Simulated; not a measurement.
# Match the bands to the compounds

InS and InTe in single layers of one structure, both calculated with the PBE functional. They differ in one element alone, S and Te, which stand in one column of the periodic table. Each panel has its zero at its own valence-band top.

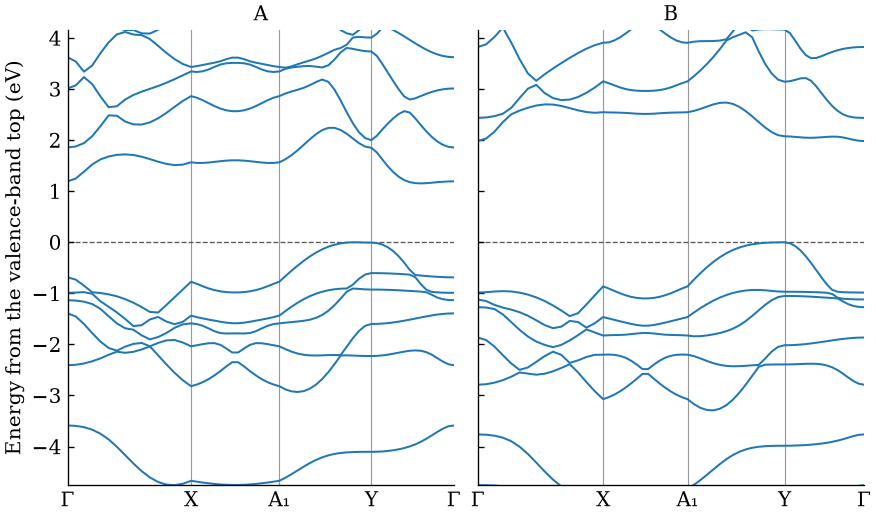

**Which panel shows which compound? The gap falls down the column in these runs.**

A is InTe and B is InS.

| compound | a (Å) | gap on the path (eV) | kind | valence top | conduction bottom |
| --- | --- | --- | --- | --- | --- |
| InS | 5.90 | 1.98 | indirect | Y | Γ |
| InTe | 6.15 | 1.15 | indirect | between Y and A₁ (about 20 % of the way from Y) | between Γ and Y (about 40 % of the way from Γ) |

Both gaps are indirect on this path. Spin–orbit coupling is left out, which matters most for the heaviest of them.

Run times and hardware (SCF and bands, PBE, 4 atoms, k-mesh 7×7×1, cutoff 420 eV), on shared hosts:

| formula | hardware | wall time |
| --- | --- | --- |
| InS | 4 threads of Intel Xeon Platinum 8259CL at 2.50GHz (Skylake/Cascade Lake) | 7.8 s |
| InTe | 4 threads of Intel Xeon 6975P-C (Granite Rapids) | 6.7 s |
